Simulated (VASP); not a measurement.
# Electron bands of Cu₂O, by element

Cu₂O, cubic, space group Pn3̄m (No. 224), a = 4.260 Å. Computed with PBEsol in VASP (10 × 10 × 10 k-points). The size of the dots shows how much of each state lies on each element, as shares of the weight projected on atoms.

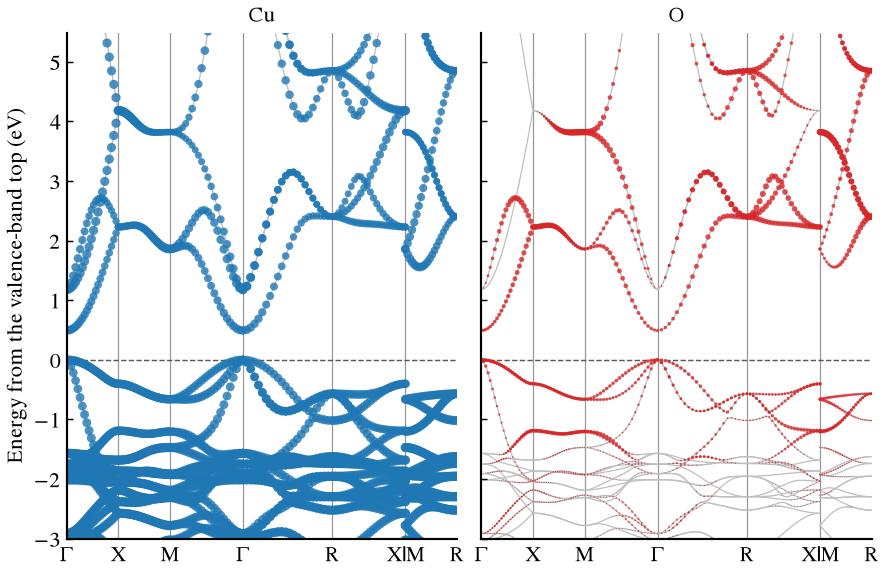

At the valence-band top, at Γ, 86 % of the weight lies on Cu and 14 % on O. At the conduction-band bottom, at Γ, 87 % of the weight lies on Cu and 13 % on O. Both band edges lie at Γ on this path. The gap is 0.49 eV and direct on this path, to within 0.01 eV. Gaps from PBEsol tend to fall short of measured ones, often by a third or more.

Measured cost: 62 s on 4 MPI ranks of AMD EPYC 9R45 (Zen 5), shared host (VASP, SCF and bands, PBEsol, Cu2O, 6 atoms, k-mesh 10×10×10, cutoff 520 eV).
